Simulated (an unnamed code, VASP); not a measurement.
**SrMn2As2 in two plane-wave programs**

Wanted: the spread between two codes on one cell, functional and k mesh.

Calculated with the unnamed code; plane waves, with VASP 6.6.1 beside it; relaxation of cell and atoms at PBEsol.

## 1. The starting structure

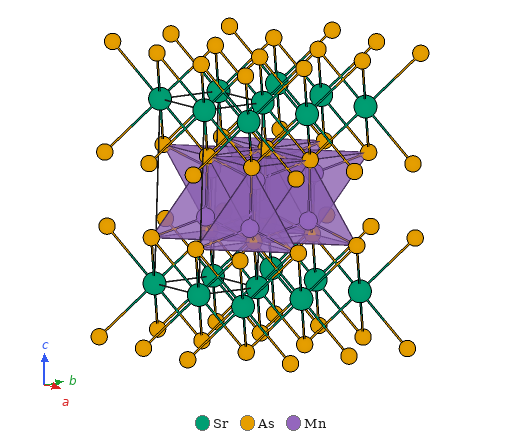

The cell as given, slightly off an axis (strontium teal, arsenic orange, manganese purple). 2×2×1 cells are drawn. Some periodic images of atoms are drawn too.

## 2. VASP: relaxation of cell and atoms, PBEsol

The relaxed volume is the usual yardstick between codes: its relative difference is about their pressure difference at one cell divided by the bulk modulus.

Lines of VASP's logs that name or quote its potential files are left out.

Input file INCAR:

```
SYSTEM = SrMn2As2
PREC = Accurate
ENCUT = 450
EDIFF = 1E-06
NELM = 100
ISMEAR = 1
SIGMA = 0.1
LREAL = .FALSE.
ALGO = Normal
GGA = PS
NBANDS = 31
ISPIN = 2
MAGMOM = 0 0 0 4 -4
LMAXMIX = 4
LORBIT = 11
LWAVE = .FALSE.
LCHARG = .FALSE.
KPAR = 4
IBRION = 2
NSW = 50
ISIF = 3
EDIFFG = -0.01
```

Input file POSCAR:

```
SrMn2As2
1.0
    4.0763099881      0.0000000000      0.0000000000
   -2.0381549941      3.5301880034      0.0000000000
    0.0000000000      0.0000000000      7.3514670000
Sr As Mn
1 2 2
Direct
    0.0000000000      0.0000000000      0.0000000000
    0.3333333333      0.6666666667      0.2820430000
    0.6666666667      0.3333333333      0.7179570000
    0.3333333333      0.6666666667      0.6123170000
    0.6666666667      0.3333333333      0.3876830000
```

Input file KPOINTS:

```
Automatic mesh
0
Gamma
8 8 4
0 0 0
```

PAW data sets: Sr_sv, As and Mn_pv (PBE family, release 64).

Started as:

```bash
$ mpirun -np 4 vasp_std
```

Numbers of over 12 decimals in the logs are rounded to 6 here.

The program printed:

```text
[banner, memory and clock lines left out]
running    4 mpi-ranks, on    1 nodes
 distrk:  each k-point on    1 cores,    4 groups
 distr:  one band on    1 cores,    1 groups

 POSCAR found type information on POSCAR SrAsMn
 POSCAR found :  3 types and       5 ions
|                                                                             |
|               ----> ADVICE to this user running VASP <----                  |
|                                                                             |
|     You enforced a specific xc type in the INCAR file but a different       |
|     [... a line on the potential file left out ...]
|     I HOPE YOU KNOW WHAT YOU ARE DOING!                                     |
|                                                                             |

 LDA part: xc-table for (Slater+PW92), standard interpolation
 POSCAR, INCAR and KPOINTS ok, starting setup
 FFT: planning ... GRIDC
 FFT: planning ... GRID_SOFT
 FFT: planning ... GRID
 WAVECAR not read
 entering main loop
       N       E                     dE             d eps       ncg     rms          rms(c)
DAV:   1     0.409210476990E+03    0.40921E+03   -0.22709E+04  4748   0.138E+03
DAV:   2    -0.733994575522E+01   -0.41655E+03   -0.39995E+03  4403   0.393E+02
DAV:   3    -0.365709761944E+02   -0.29231E+02   -0.28359E+02  5571   0.105E+02
DAV:   4    -0.376535416752E+02   -0.10826E+01   -0.10776E+01  6722   0.172E+01
DAV:   5    -0.376823073520E+02   -0.28766E-01   -0.28749E-01  5719   0.245E+00    0.294E+01
DAV:   6    -0.403611259196E+02   -0.26788E+01   -0.71427E+01  5857   0.652E+01    0.312E+01
DAV:   7    -0.339441662537E+02    0.64170E+01   -0.44362E+01  5401   0.588E+01    0.135E+01
DAV:   8    -0.341067742516E+02   -0.16261E+00   -0.38095E+00  5143   0.105E+01    0.806E+00
DAV:   9    -0.339214306173E+02    0.18534E+00   -0.11829E+00  5863   0.881E+00    0.245E+00
DAV:  10    -0.339386942058E+02   -0.17264E-01   -0.19886E-01  6166   0.236E+00    0.904E-01
DAV:  11    -0.339443201595E+02   -0.56260E-02   -0.19481E-02  5343   0.106E+00    0.360E-01
DAV:  12    -0.339456954626E+02   -0.13753E-02   -0.47173E-03  5777   0.417E-01    0.190E-01
DAV:  13    -0.339456639999E+02    0.31463E-04   -0.77760E-04  5822   0.258E-01    0.734E-02
DAV:  14    -0.339456757239E+02   -0.11724E-04   -0.46195E-04  5842   0.135E-01    0.398E-02
DAV:  15    -0.339456797525E+02   -0.40286E-05   -0.33201E-05  4814   0.366E-02    0.211E-02
DAV:  16    -0.339456788131E+02    0.93948E-06   -0.79601E-06  5571   0.246E-02
   1 F= -.33945679E+02 E0= -.33944682E+02  d E =-.339457E+02  mag=     0.0000
[...]
2 F= -.33976667E+02 E0= -.33976277E+02  d E =-.309884E-01  mag=     0.0000
[...]
3 F= -.33976762E+02 E0= -.33976328E+02  d E =-.310831E-01  mag=     0.0000
[...]
4 F= -.33982227E+02 E0= -.33982169E+02  d E =-.546490E-02  mag=     0.0000
[...]
5 F= -.33983904E+02 E0= -.33984221E+02  d E =-.714248E-02  mag=     0.0000
 curvature:  -1.07 expect dE=-0.220E-02 dE for cont linesearch -0.814E-05
 trial: gam= 0.31691 g(F)=  0.299E-03 g(S)=  0.177E-02 ort =-0.254E-03 (trialstep = 0.119E+01)
 search vector abs. value=  0.275E-02
 bond charge predicted
       N       E                     dE             d eps       ncg     rms          rms(c)
DAV:   1    -0.340227839547E+02   -0.38880E-01   -0.51704E-01  4778   0.729E+00    0.195E+00
DAV:   2    -0.340263175221E+02   -0.35336E-02   -0.46800E-01  5224   0.724E+00    0.237E+00
DAV:   3    -0.339855918345E+02    0.40726E-01   -0.11469E-01  5192   0.389E+00    0.311E-01
DAV:   4    -0.339856074530E+02   -0.15618E-04   -0.11376E-02  6632   0.513E-01    0.274E-01
DAV:   5    -0.339851018421E+02    0.50561E-03   -0.22106E-03  6530   0.411E-01    0.189E-01
DAV:   6    -0.339851329735E+02   -0.31131E-04   -0.17721E-04  6812   0.736E-02    0.139E-01
DAV:   7    -0.339851203350E+02    0.12639E-04   -0.15732E-04  7226   0.847E-02    0.216E-02
DAV:   8    -0.339851218517E+02   -0.15167E-05   -0.16771E-05  5376   0.244E-02    0.105E-02
DAV:   9    -0.339851219284E+02   -0.76690E-07   -0.70034E-07  3192   0.533E-03
   6 F= -.33985122E+02 E0= -.33985367E+02  d E =-.121752E-02  mag=     0.0000
 trial-energy change:   -0.001218  1 .order   -0.001247   -0.002363   -0.000131
 step:   1.2664(harm=  1.2600)  dis= 0.00813  next Energy=   -33.985126 (dE=-0.122E-02)
 reached required accuracy - stopping structural energy minimisation
```

OUTCAR, selected parts (step 2):

```text
ion  position               nearest neighbor table
   1  0.000  0.000  0.000-   2 3.14   3 3.14   3 3.14   2 3.14   3 3.14   2 3.14   4 3.70   5 3.70
                             5 3.70   4 3.70   4 3.70   5 3.70
   2  0.333  0.667  0.282-   4 2.43   5 2.48   5 2.48   5 2.48   1 3.14   1 3.14   1 3.14
   3  0.667  0.333  0.718-   5 2.43   4 2.48   4 2.48   4 2.48   1 3.14   1 3.14   1 3.14
   4  0.333  0.667  0.612-   2 2.43   3 2.48   3 2.48   3 2.48   5 2.88   5 2.88   5 2.88   1 3.70
                             1 3.70   1 3.70
   5  0.667  0.333  0.388-   3 2.43   2 2.48   2 2.48   2 2.48   4 2.88   4 2.88   4 2.88   1 3.70
                             1 3.70   1 3.70

  LATTYP: Found a hexagonal cell.
 ALAT       =     4.0763099881
 C/A-ratio  =     1.8034612239

 Subroutine GETGRP returns: Found 12 space group operations
 (whereof 12 operations were pure point group operations)

The static configuration has the point symmetry D_3d.

 Found     35 irreducible k-points:

   k-points           NKPTS =     35   k-points in BZ     NKDIM =     35   number of bands    NBANDS=     31

   dimension x,y,z NGX =    28 NGY =   28 NGZ =   54
   dimension x,y,z NGXF=    56 NGYF=   56 NGZF=  108

   ENCUT  =  450.0 eV  33.07 Ry    5.75 a.u.   7.05  7.05 12.72*2*pi/ulx,y,z

   NELECT =      46.0000    total number of electrons

 k-points in reciprocal lattice and weights: Automatic mesh
   0.00000000  0.00000000  0.00000000       0.004
   0.12500000  0.00000000  0.00000000       0.023
   0.25000000  0.00000000  0.00000000       0.023
   0.37500000  0.00000000  0.00000000       0.023
   0.50000000  0.00000000  0.00000000       0.012
   0.12500000  0.12500000  0.00000000       0.023
   0.25000000  0.12500000  0.00000000       0.047
   0.37500000  0.12500000  0.00000000       0.047
   0.25000000  0.25000000  0.00000000       0.023
[...]
0.25000000  0.25000000  0.50000000       0.023
   0.37500000  0.25000000  0.50000000       0.023

 average (electrostatic) potential at core
       1 -35.8934       2 -48.9719       3 -48.9719       4 -69.6106       5 -69.6106

 E-fermi :   5.0301

 spin component 1
 k-point     1 :       0.0000    0.0000    0.0000
  band No.  band energies     occupation
    ...
     17       1.9397      1.00000
     18       1.9397      1.00000
     19       3.2262      1.00000
     20       3.2262      1.00000
     21       4.3979      1.00000
     22       5.2318     -0.00755
     23       5.2318     -0.00755
     24       6.0773     -0.00000
     25       6.0773     -0.00000
     26       6.5373     -0.00000
    ...

 k-point     2 :       0.1250    0.0000    0.0000
  band No.  band energies     occupation
    ...
     19       3.0281      1.00000
     20       3.2127      1.00000
     21       4.3409      1.00000
     22       4.7077      1.00003
     23       5.0048      0.70629
     24       5.5472     -0.00000
     25       6.0901     -0.00000
     26       6.7209     -0.00000
     27       7.0272     -0.00000
     28       7.4626      0.00000
    ...

 k-point     3 :       0.2500    0.0000    0.0000
  band No.  band energies     occupation
    ...
     19       2.7350      1.00000
     20       3.1803      1.00000
     21       3.7559      1.00000
     22       4.2159      1.00000
     23       4.4945      1.00000
     24       5.1286     -0.02354
     25       6.1090     -0.00000
     26       6.2597     -0.00000
     27       6.8059     -0.00000
     28       7.0822      0.00000
    ...

 k-point     4 :       0.3750    0.0000    0.0000
  band No.  band energies     occupation
    ...
     20       3.1468      1.00000
     21       3.2061      1.00000
     22       3.8373      1.00000
     23       4.0069      1.00000
     24       4.9441      1.00378
     25       5.9871     -0.00000
     26       6.0560     -0.00000
     27       6.1675     -0.00000
     28       6.8486     -0.00000
     29       7.9820      0.00000
    ...

 k-point     5 :       0.5000    0.0000    0.0000
  band No.  band energies     occupation
    ...
     20       2.9068      1.00000
     21       3.1313      1.00000
     22       3.6145      1.00000
     23       3.7956      1.00000
     24       4.9269      1.02808
     25       5.8294     -0.00000
     26       5.9834     -0.00000
     27       6.0059     -0.00000
     28       6.7896     -0.00000
     29       7.9766      0.00000
    ...

 k-point     6 :       0.1250    0.1250    0.0000
  band No.  band energies     occupation
    ...
     19       2.8273      1.00000
     20       3.1285      1.00000
     21       4.0514      1.00000
     22       4.1691      1.00000
     23       4.6170      1.00000
     24       5.2833     -0.00100
     25       6.0793     -0.00000
     26       6.4025     -0.00000
     27       6.8626     -0.00000
     28       7.2954      0.00000
    ...

  Total       -0.0427824     -0.0427824     -0.0052857      0.0000000      0.0000000      0.0000000
  in kB       -0.6488046     -0.6488046     -0.0801588      0.0000000      0.0000000      0.0000000
  external PRESSURE =      -0.4592560 kB  Pullay stress =       0.0000000 kB

  energy-cutoff  :      450.00
  volume of cell :      105.65
      direct lattice vectors                 reciprocal lattice vectors
     4.123888021 -0.000000000 -0.000000000     0.242489611  0.140001442  0.000000000
    -2.061944011  3.571391789  0.000000000     0.000000000  0.280002884  0.000000000
     0.000000000 -0.000000000  7.173266280     0.000000000  0.000000000  0.139406508

 POSITION                                       TOTAL-FORCE (eV/Angst)
 -----------------------------------------------------------------------------------
     -2.06194      3.57139      0.00000         0.000000      0.000000      0.000000
     -0.00000      2.38093      1.99206         0.000000     -0.000000      0.001774
      2.06194      1.19046      5.18120        -0.000000      0.000000     -0.001774
     -0.00000      2.38093      4.37641        -0.000000      0.000000     -0.005280
      2.06194      1.19046      2.79686         0.000000     -0.000000      0.005280
 -----------------------------------------------------------------------------------
    total drift:                                0.000000     -0.000000      0.000000

  FREE ENERGIE OF THE ION-ELECTRON SYSTEM (eV)
  ---------------------------------------------------
  free  energy   TOTEN  =       -33.9851219284 eV

  energy  without entropy=      -33.9858580552  energy(sigma->0) =      -33.98536730

 reached required accuracy - stopping structural energy minimisation

 total charge
# of ion       s       p       d       tot
------------------------------------------
    1        2.014   5.752   0.254   8.020
    2        1.203   1.644   0.039   2.886
    3        1.203   1.644   0.039   2.886
    4        0.295   6.262   5.027  11.584
    5        0.295   6.262   5.027  11.584
--------------------------------------------------
tot          5.009  21.564  10.386  36.959

 magnetization (x)
# of ion       s       p       d       tot
------------------------------------------
    1        0.000   0.000   0.000   0.000
    2       -0.001   0.022  -0.008   0.013
    3        0.001  -0.022   0.008  -0.013
    4        0.040   0.054   3.358   3.452
    5       -0.040  -0.054  -3.358  -3.452
--------------------------------------------------
tot          0.000   0.000   0.000   0.000

[... 1 further part left out ...]
```

(Part 1 of 2 ends here.)

[Lines on the potential files, build, host, timing and source positions are cut from VASP's logs without a mark.]

[Logs are printed without paths, hosts, clocks, repeated set-up lines and the standing remarks that a program may print on its own settings, such as how far it seeks lower states.]

[Hosts, paths, dates, database ids (printed as entryN), source tags and the programs' standing remarks are cut or masked in the printed files.]
